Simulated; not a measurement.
# La₃In: electron bands, by element

La₃In (space group Pm3̄m, No. 221); a = 5.110 Å. An LDA+U calculation by the program (a plane-wave cutoff of 420 eV and 8 × 8 × 8 k-points). The size of the dots shows how much of each state lies on each element, as shares of the weight projected on atoms.

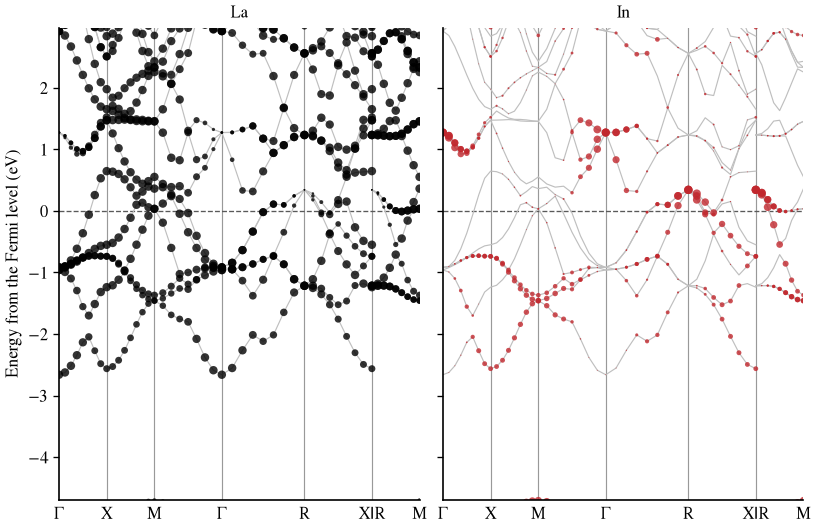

Within 0.3 eV of the Fermi level the states on these lines have 70 % of their weight on La and 30 % on In. Spin–orbit coupling is left out; with In in the crystal it would split and shift some of these bands, gaps included.

Run time: 5.5 s on 4 threads of AMD EPYC 9R45 (Zen 5), shared host (SCF, states at listed k-points, bands and DOS, LDA+U, La3In, 4 atoms, k-mesh 8×8×8, cutoff 420 eV, dense mesh 10×10×10).
